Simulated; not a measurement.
## Single-point calculation of AsH5Se

AsH5Se, SMILES [SeH2].[AsH3], computed with RHF-CCSD(T), frozen core/def2-TZVPPD.

The geometry: rigid move from PBE0-D4/def2-TZVP.

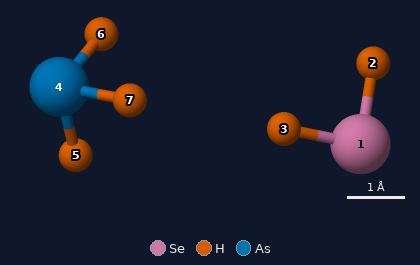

**Figure 1.** The structure (ball-and-stick view, seen at a tilt; atoms are numbered from 1 in the order of the input). Bond lengths as drawn: As–H 1.52 Å and H–Se 1.47 Å.

### Results in brief

```tsv
quantity	value
outcome	converged
total energy	−126194.6078 eV
mean-field energy	−126177.4755 eV
CCSD correlation	−16.5940 eV
(T) correction	−0.5383 eV
T1 diagnostic	0.010
SCF solution under orbital rotations	stable
hardware	4 threads of Arm Neoverse V1, 23 GiB of memory available, shared host
wall time	73 s (CPU time 4.8 min)
peak memory	2.2 GiB
```

### The input
```yaml
crystal:
  periodic: [false, false, false]
  atoms:
    - {symbol: Se, position_ang: [-0.495343, -0.134277, -2.462526]}
    - {symbol: H, position_ang: [0.958494, -0.226669, -2.632989]}
    - {symbol: H, position_ang: [-0.348229, -0.027343, -1.005655]}
    - {symbol: As, position_ang: [0.020858, 0.181575, 3.317646]}
    - {symbol: H, position_ang: [-1.009674, 1.014170, 2.567996]}
    - {symbol: H, position_ang: [1.119703, 0.558551, 2.334011]}
    - {symbol: H, position_ang: [-0.333452, -1.070330, 2.527600]}
basis:
  gaussian: {orbitals: "def2-TZVPPD.json"}
correlation: {method: ccsd_t}
```

Command:
```bash
dft run in.yaml --threads 4 --pin off --events-out ev --progress --plain --max-ram 9574MiB
```

### Output
```
Functional definition: HF
  name "HF"
  cite "Fock, Z. Phys. 61, 126 (1930) doi:10.1007/BF01340294"
  parent pbe
  exchange = exact_x
  correlation = 0
1138 factors; integrals over basis functions are off by at most 1.6e-3 eV
mean field evaluation 1: about -126176.4069 eV, gradient 1.3e1 eV
mean field evaluation 2: about -126176.4906 eV, gradient 1.3e1 eV
mean field evaluation 4: about -126177.4573 eV, gradient 2.0e0 eV
mean field evaluation 8: about -126177.4754 eV, gradient 1.4e-1 eV
mean field evaluation 16: about -126177.2479 eV, gradient 4.7e0 eV
mean field -126177.47550934 eV, -4636.9366988036 hartree, gradient 1.4e-6 eV, S^2 0.000000; 0 other end points of the search recorded, 0 dependent functions left out
18 core orbitals not correlated: weight in the atoms' cores, before any rotation towards them, 1.000 or more for the frozen orbitals, at most 0.000 for the correlated occupied ones
reference -126177.47550934 eV, -4636.9366988036 hartree; 18, 18 occupied and 160, 160 virtual orbitals, 1138 factors
second order -15.73976721 eV of doubles, -0.00000000 eV of singles
cycle   1  -16.04120437 eV  change   -3.0e-1 eV  update   8.8e-2
cycle   2  -16.57868183 eV  change   -5.4e-1 eV  update   2.7e-2
cycle   3  -16.59718686 eV  change   -1.9e-2 eV  update   1.0e-2
cycle   4  -16.59504414 eV  change    2.1e-3 eV  update   3.0e-3
cycle   5  -16.59447363 eV  change    5.7e-4 eV  update   7.9e-4
cycle   6  -16.59399328 eV  change    4.8e-4 eV  update   2.7e-4
cycle   7  -16.59402076 eV  change   -2.7e-5 eV  update   8.0e-5
cycle   8  -16.59404978 eV  change   -2.9e-5 eV  update   2.9e-5
```

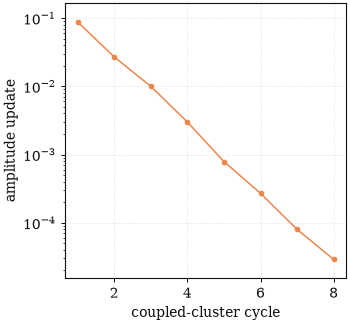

**Figure 2.** Convergence of the coupled-cluster equations: amplitude update against the coupled-cluster cycle. The residual falls at every step.

```
perturbative correction -0.53827720 eV, -0.0197813222 hartree
Total energy: -126194.60783632 eV, -4637.5663002075 hartree
```
